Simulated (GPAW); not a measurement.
# InS: absorption of a single sheet

A sheet of InS, a = 3.810 Å in the plane. Its cell was built from a single layer of GaS, with all Ga replaced by In. GPAW computed the response with LDA, in the random-phase approximation with local fields, on a mesh of 24 × 24 × 1 k-points, with Lorentzian lines of 0.20 eV full width, widened afterwards by a Gaussian of 0.24 eV to dampen the ripples of the k-mesh. The curve is for a free sheet in a vacuum, with light falling on it at a right angle.

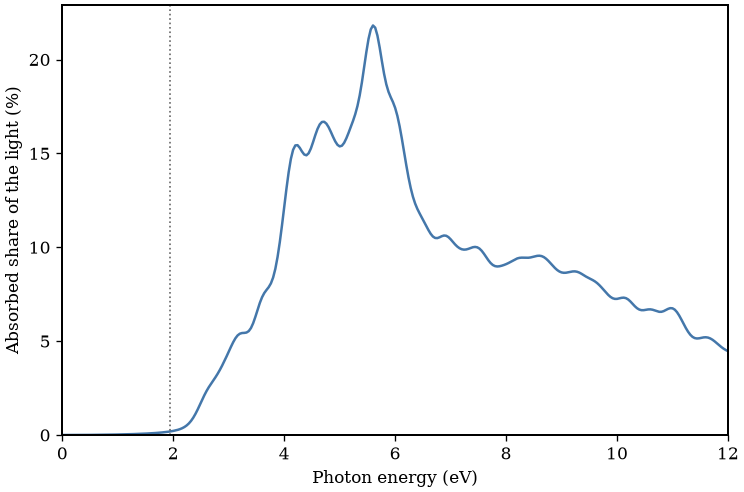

The dotted line marks the smallest vertical gap on the mesh, 1.94 eV. In the range drawn absorption is strongest at 5.6 eV, where the sheet takes up 21.8 % of the light. The first maximum lies at 4.2 eV with 15.5 %. At 3 eV it absorbs 4.4 %.

Weak waves in the curves can still stem from the k-mesh. The attraction between electron and hole, which binds excitons especially strongly in sheets, is left out. LDA as a rule gives too small a gap, which the missing attraction, strong in sheets, offsets in part. Spin–orbit coupling, sizeable for In, isn't included. Whether the sheet is stable in this form isn't tested.

Measured cost of this study's runs, whether or not they are used above (GPAW, LDA, InS, 4 atoms, cutoff 400 eV), all on 1 thread of Arm Neoverse V2, shared host:

| run | k-mesh | local-field cutoff | wall time |
| --- | --- | --- | --- |
| SCF | 7×7×1 | – | 15 s |
| states at fixed density | 24×24×1 | – | 8.9 min |
| dielectric function | 24×24×1 | 30 eV | 56 s |

Each time is that of one step. Some steps read the files of earlier runs, which need not all be listed here.
